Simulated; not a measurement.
# GaH₅SSi: a spread of methods and bases

Aim: run GaH₅SSi under a spread of inputs, and see what each costs and gives.

Computed with an electronic-structure code, Gaussian basis. Level: the settings change from run to run.

## Step 1: The relaxed structure

An earlier PBE0-D4 in a triple-zeta def2 set relaxation fixed the geometry.

SMILES `S[SiH2][GaH2]`, 8 atoms, charge 0, spin multiplicity 1.

Atoms are counted from 1 here; the program's logs count them from 0.

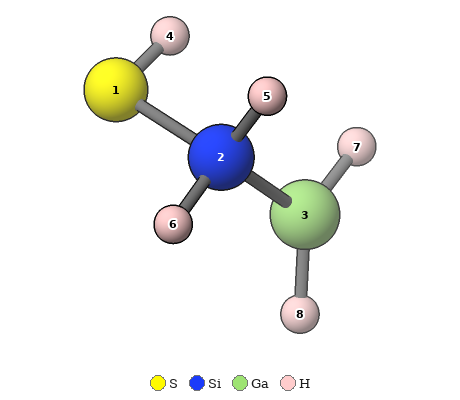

The geometry (sulfur yellow, silicon blue, gallium green, hydrogen pink); atoms are numbered from 1 in the order of the file.

Geometry (Å):

```xyz
8
GaH5SSi
S    -2.10380    0.38427    0.02127
Si   -0.03675    1.02433   -0.03106
Ga    1.08555   -1.06668    0.32378
H    -1.98310   -0.48753   -0.99459
H     0.26310    1.75689   -1.29326
H     0.04533    1.99078    1.09523
H     1.02563   -2.13446   -0.83118
H     1.70403   -1.46759    1.70981
```

## Step 2: HSE06/def2-mTZVP

in.yaml

```yaml
crystal:
  periodic: [false, false, false]
  atoms:
    - {symbol: S, position_ang: [-2.103802, 0.384269, 0.021266]}
    - {symbol: Si, position_ang: [-0.036746, 1.024329, -0.031060]}
    - {symbol: Ga, position_ang: [1.085553, -1.066680, 0.323784]}
    - {symbol: H, position_ang: [-1.983102, -0.487529, -0.994588]}
    - {symbol: H, position_ang: [0.263100, 1.756888, -1.293263]}
    - {symbol: H, position_ang: [0.045333, 1.990777, 1.095233]}
    - {symbol: H, position_ang: [1.025634, -2.134460, -0.831178]}
    - {symbol: H, position_ang: [1.704031, -1.467594, 1.709806]}
basis:
  gaussian: {orbitals: def2-mTZVP}
hamiltonian: {xc: {name: HSE06}}
```

Run with:

```bash
> dft run in.yaml --threads 2 --pin off --events-out ev --progress --plain --max-ram 4352MiB
```

The log of the run:

```text
Functional definition: HSE06
  name "HSE06"
  cite "Heyd, Scuseria & Ernzerhof, J. Chem. Phys. 118, 8207 (2003) doi:10.1063/1.1564060"
  cite "Krukau, Vydrov, Izmaylov & Scuseria, J. Chem. Phys. 125, 224106 (2006) doi:10.1063/1.2404663"
  cite "Heyd & Scuseria, J. Chem. Phys. 120, 7274 (2004) doi:10.1063/1.1668634"
  cite "Ernzerhof & Perdew, J. Chem. Phys. 109, 3313 (1998) doi:10.1063/1.476928"
  cite "Perdew, Burke & Ernzerhof, Phys. Rev. Lett. 77, 3865 (1996) doi:10.1103/PhysRevLett.77.3865"
  parent pbe
  parameter a = 0.25
  parameter omega = 0.11/bohr
  # The whole range is PBE's own exchange, as in plane waves. The composition of these papers is wPBEh.
  exchange = pbe_x - a*pbe_x_sr(omega) + a*exact_x_sr(omega)
  correlation = pbe_c
887 factors; integrals over basis functions are off by at most 8.8e-4 eV
113 factors; integrals over basis functions are off by at most 4.0e-7 eV
mean field evaluation 1: about -71157.0068 eV, gradient 2.5e1 eV
mean field evaluation 2: about -71156.8632 eV, gradient 3.2e1 eV
mean field evaluation 4: about -71158.1290 eV, gradient 7.0e-1 eV
mean field evaluation 8: about -71158.1957 eV, gradient 7.0e-2 eV
mean field evaluation 16: about -71158.1957 eV, gradient 2.8e-5 eV
mean field -71158.19568943 eV, -2615.0154588293 hartree, gradient 2.8e-5 eV, S^2 0.000000; 0 other end points of the search recorded, 0 dependent functions left out
reference -71158.19573416 eV, -2615.0154604730 hartree; 33, 33 occupied and 62, 62 virtual orbitals, 887 factors
Total energy: -71158.19573416 eV, -2615.0154604730 hartree
```

Wall time 0.9 s (2 threads of AMD EPYC 9R45, shared host).

## Step 3: SVWN5/STO-3G

Options: a grid of angular degree 23, relativity set to none.

Changes to in.yaml since step 2:

```diff
@@ -12,3 +12,4 @@
 basis:
-  gaussian: {orbitals: def2-mTZVP}
-hamiltonian: {xc: {name: HSE06}}
+  gaussian: {orbitals: STO-3G, final_grid: {core_spheres: 8, valence_spheres: 7, degree: 23}}
+hamiltonian: {xc: {name: SVWN5}, pseudopotentials: {relativity: none}}
+output: {forces: true}
```

Same command.

The log of the run, shortened:

```text
Functional definition: SVWN5
  name "SVWN5"
  cite "Dirac, Proc. Camb. Phil. Soc. 26, 376 (1930) doi:10.1017/S0305004100016108"
  cite "Slater, Phys. Rev. 81, 385 (1951) doi:10.1103/PhysRev.81.385"
  cite "Vosko, Wilk & Nusair, Can. J. Phys. 58, 1200 (1980) doi:10.1139/p80-159"
[...]
436 factors; integrals over basis functions are off by at most 5.3e-5 eV
[...]
mean field -70186.07810038 eV, -2579.2907963564 hartree, gradient 1.9e-6 eV, S^2 0.000000; 6 other end points of the search recorded, 0 dependent functions left out
[...]
reference -70186.07811473 eV, -2579.2907968838 hartree; 33, 33 occupied and 8, 8 virtual orbitals, 436 factors
Total energy: -70186.07811473 eV, -2579.2907968838 hartree
Atom 0 at    -2.103802     0.384269     0.021266 Å, force     0.466346     0.364477     0.602247 eV/Å
Atom 1 at    -0.036746     1.024329    -0.031060 Å, force     0.630543    -0.826031     0.245444 eV/Å
Atom 2 at     1.085553    -1.066680     0.323784 Å, force    -0.086087    -0.708320     0.125419 eV/Å
Atom 3 at    -1.983102    -0.487529    -0.994588 Å, force     0.118784    -0.394203    -0.578828 eV/Å
Atom 4 at     0.263100     1.756888    -1.293263 Å, force    -0.141893    -0.401612     0.592990 eV/Å
Atom 5 at     0.045333     1.990777     1.095233 Å, force     0.039396    -0.531277    -0.603754 eV/Å
Atom 6 at     1.025634    -2.134460    -0.831178 Å, force     0.129954     1.905561     2.208842 eV/Å
Atom 7 at     1.704031    -1.467594     1.709806 Å, force    -1.157043     0.591405    -2.592360 eV/Å
Dipole moment:    -0.112990     0.155245    -0.196584 e Å
```

Run time: 0.55 s. Hardware: 2 threads of AMD EPYC 9R45, shared host.

Largest force 2.920 eV/Å, dipole 1.32 D.

## Step 4: BCCD(T)/cc-pVDZ

This run has density fitting with cc-pVTZ-jkfit, a grid of angular degree 47.

Changes to in.yaml since step 3:

```diff
@@ -12,4 +12,4 @@
 basis:
-  gaussian: {orbitals: STO-3G, final_grid: {core_spheres: 8, valence_spheres: 7, degree: 23}}
-hamiltonian: {xc: {name: SVWN5}, pseudopotentials: {relativity: none}}
-output: {forces: true}
+  gaussian: {orbitals: cc-pVDZ, fitting: {mean_field: cc-pVTZ-jkfit}, final_grid: {core_spheres: 20, valence_spheres: 16, degree: 47}}
+hamiltonian: {xc: {name: HF}}
+correlation: {method: bccd_t}
```

The command is unchanged.

The log of the run, shortened:

```text
Functional definition: HF
  name "HF"
  cite "Fock, Z. Phys. 61, 126 (1930) doi:10.1007/BF01340294"
  parent pbe
[...]
599 factors; integrals over basis functions are off by at most 4.3e-2 eV
[...]
mean field -71092.39058549 eV, -2612.5971658637 hartree, gradient 1.1e-6 eV, S^2 0.000000; 0 other end points of the search recorded, 0 dependent functions left out
19 core orbitals not correlated: weight in the atoms' cores, before any rotation towards them, 1.000 or more for the frozen orbitals, at most 0.000 for the correlated occupied ones
reference -71092.39058549 eV, -2612.5971658637 hartree; 14, 14 occupied and 55, 55 virtual orbitals, 599 factors
second order -8.74559709 eV of doubles, -0.00000000 eV of singles
cycle   1  -9.79032508 eV  change    -1.0e0 eV  update   8.6e-2
[...]
cycle  10  -10.20024931 eV  change    7.2e-6 eV  update   1.3e-5
perturbative correction -0.31572389 eV, -0.0116026390 hartree
Total energy: -71102.90655869 eV, -2612.9836207510 hartree
```

Wall time 1.6 s (2 threads of AMD EPYC 9R45, shared host).

## Step 5: wB97/def2-SVP

Options: coordinates scaled by 0.92, a grid of angular degree 23, relativity set to scalar, high accuracy.

in.yaml

```yaml
crystal:
  periodic: [false, false, false]
  atoms:
    - {symbol: S, position_ang: [-1.935498, 0.353527, 0.019565]}
    - {symbol: Si, position_ang: [-0.033806, 0.942382, -0.028575]}
    - {symbol: Ga, position_ang: [0.998709, -0.981345, 0.297881]}
    - {symbol: H, position_ang: [-1.824454, -0.448526, -0.915021]}
    - {symbol: H, position_ang: [0.242052, 1.616337, -1.189802]}
    - {symbol: H, position_ang: [0.041706, 1.831515, 1.007614]}
    - {symbol: H, position_ang: [0.943583, -1.963703, -0.764684]}
    - {symbol: H, position_ang: [1.567709, -1.350187, 1.573022]}
basis:
  gaussian: {orbitals: def2-SVP, final_grid: {core_spheres: 8, valence_spheres: 7, degree: 23}}
hamiltonian: {xc: {name: wB97}, pseudopotentials: {relativity: scalar}}
accuracy: high
output: {forces: true}
```

The command is unchanged.

The log of the run, shortened:

```text
Functional definition: wB97
  name "wB97"
  cite "Chai & Head-Gordon, J. Chem. Phys. 128, 084106 (2008) doi:10.1063/1.2834918"
  cite "Becke, J. Chem. Phys. 107, 8554 (1997) doi:10.1063/1.475007"
[...]
  # The coefficients of nought are those of the uniform gas.
[...]
      + integral(e_c_pw_opposite_spin*poly(b97_u_opposite, 1, cos1, cos2, cos3, cos4))
1932 factors; integrals over basis functions are off by at most 4.4e-9 eV
547 factors; integrals over basis functions are off by at most 2.3e-9 eV
[...]
mean field -71613.08614841 eV, -2631.7323748609 hartree, gradient 6.4e-8 eV, S^2 0.000000; 0 other end points of the search recorded, 0 dependent functions left out
[...]
reference -71613.08614738 eV, -2631.7323748230 hartree; 33, 33 occupied and 60, 60 virtual orbitals, 1932 factors
Total energy: -71613.08614738 eV, -2631.7323748230 hartree
Relativity: scalar
Atom 0 at    -1.935498     0.353527     0.019565 Å, force    -4.059055     1.265916     3.022154 eV/Å
Atom 1 at    -0.033806     0.942382    -0.028575 Å, force     1.820813    -0.072298    -0.163299 eV/Å
Atom 2 at     0.998709    -0.981345     0.297881 Å, force     0.423996     0.031145     0.051011 eV/Å
Atom 3 at    -1.824454    -0.448526    -0.915021 Å, force     0.170381    -2.621236    -3.015372 eV/Å
Atom 4 at     0.242052     1.616337    -1.189802 Å, force     0.667689     1.500753    -2.538596 eV/Å
Atom 5 at     0.041706     1.831515     1.007614 Å, force     0.263899     1.991312     2.308237 eV/Å
Atom 6 at     0.943583    -1.963703    -0.764684 Å, force    -0.101766    -1.482006    -1.525230 eV/Å
Atom 7 at     1.567709    -1.350187     1.573022 Å, force     0.814042    -0.613586     1.861095 eV/Å
Dipole moment:     0.184451    -0.027104    -0.157994 e Å
```

It took 1.8 s on 2 threads of AMD EPYC 9R45, shared host.

Largest force 5.217 eV/Å, dipole 1.17 D.

## Step 6: rPW86-PBE/pcseg-2

Options: coordinates scaled by 1.05, a point charge of 2.00 e beside it, D3(BJ) dispersion, relativity set to scalar, the search for lower states set to light.

in.yaml

```yaml
crystal:
  periodic: [false, false, false]
  atoms:
    - {symbol: S, position_ang: [-2.208992, 0.403482, 0.022330]}
    - {symbol: Si, position_ang: [-0.038583, 1.075545, -0.032613]}
    - {symbol: Ga, position_ang: [1.139830, -1.120014, 0.339973]}
    - {symbol: H, position_ang: [-2.082258, -0.511905, -1.044318]}
    - {symbol: H, position_ang: [0.276255, 1.844732, -1.357926]}
    - {symbol: H, position_ang: [0.047599, 2.090316, 1.149995]}
    - {symbol: H, position_ang: [1.076916, -2.241183, -0.872737]}
    - {symbol: H, position_ang: [1.789233, -1.540974, 1.795296]}
basis:
  gaussian: {orbitals: pcseg-2, point_charges: [{charge: 2.00, position_ang: [6.043, -0.478, 0.921]}]}
hamiltonian: {xc: {name: rPW86-PBE}, dispersion: d3bj, pseudopotentials: {relativity: scalar}}
scf: {lower_state_search: light}
```

Same command.

The log of the run:

```text
Functional definition: rPW86-PBE
  name "rPW86-PBE"
  cite "Murray, Lee & Langreth, J. Chem. Theory Comput. 5, 2754 (2009) doi:10.1021/ct900365q"
  cite "Perdew, Burke & Ernzerhof, Phys. Rev. Lett. 77, 3865 (1996) doi:10.1103/PhysRevLett.77.3865"
  parent pbe
  exchange = rpw86_x
  correlation = pbe_c
1146 factors; their error is unknown
mean field evaluation 1: about -71666.0426 eV, gradient 3.4e1 eV
mean field evaluation 2: about -71666.1349 eV, gradient 3.8e1 eV
mean field evaluation 4: about -71668.4304 eV, gradient 2.7e0 eV
mean field evaluation 8: about -71668.4679 eV, gradient 1.1e-1 eV
mean field evaluation 16: about -71668.4289 eV, gradient 2.7e-4 eV
mean field -71668.42888830 eV, -2633.7661830392 hartree, gradient 8.2e-5 eV, S^2 0.000000; 1 other end points of the search recorded, 0 dependent functions left out
reference -71668.42902816 eV, -2633.7661881789 hartree; 33, 33 occupied and 148, 148 virtual orbitals, 1146 factors
Total energy: -71668.60619877 eV, -2633.7726990787 hartree
Relativity: scalar
```

Run time: 2.8 s. Hardware: 2 threads of AMD EPYC 9R45, shared host.

(Part 1 of 2 ends here.)
